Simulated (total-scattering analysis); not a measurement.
# 89SiO₂–11BaO (mol %): how large must the simulated box be?

Here are four simulated samples of 89SiO₂–11BaO (mol %) at 300 K that differ in the number of atoms. The method: classical molecular dynamics, Morse and Coulomb pair potential with partial charges (Pedone, Malavasi, Menziani, Cormack and Segre, J. Phys. Chem. B 110, 11780 (2006)). Each curve is an average over some 8 ps.

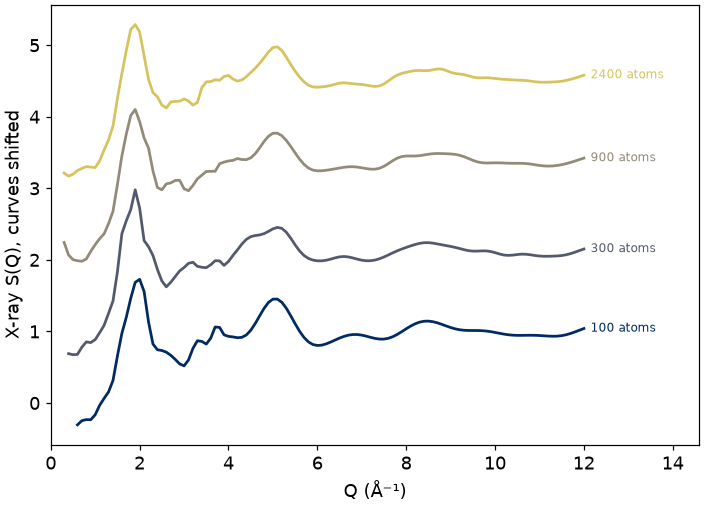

```
number of atoms  density (g/cm³)  highest peak of S(Q) (Å⁻¹)  S there
            100             2.82                        1.97     1.73
            300             2.80                        1.91     1.86
            900             2.80                        1.88     1.72
           2400             2.80                        1.91     1.73
```

A box of edge L only holds waves with Q of 2π/L and up: 0.55 Å⁻¹ for 101 atoms, 0.19 Å⁻¹ for 2400. So a larger box shows more of S(Q) at small Q. S(Q) may fall below zero in this (Faber–Ziman) form, because a smooth part from the difference between the atoms, ⟨f²⟩ − ⟨f⟩², is taken off first.

Measured cost of this study's runs, whether or not they are used above (LAMMPS), all on 1 thread of Intel Xeon Platinum 8488C (Sapphire Rapids), shared host:

| run | formula | atoms | wall time |
| --- | --- | --- | --- |
| dynamics of 19598 steps in all | Ba4Si31O66 | 101 | 9.8 s |
| dynamics of 19604 steps in all | Ba3Si23O49 | 300 | 32 s |
| dynamics of 19623 steps in all | Ba37Si275O587 | 899 | 89 s |
| dynamics of 19632 steps in all | Ba99Si734O1567 | 2400 | 3.9 min |
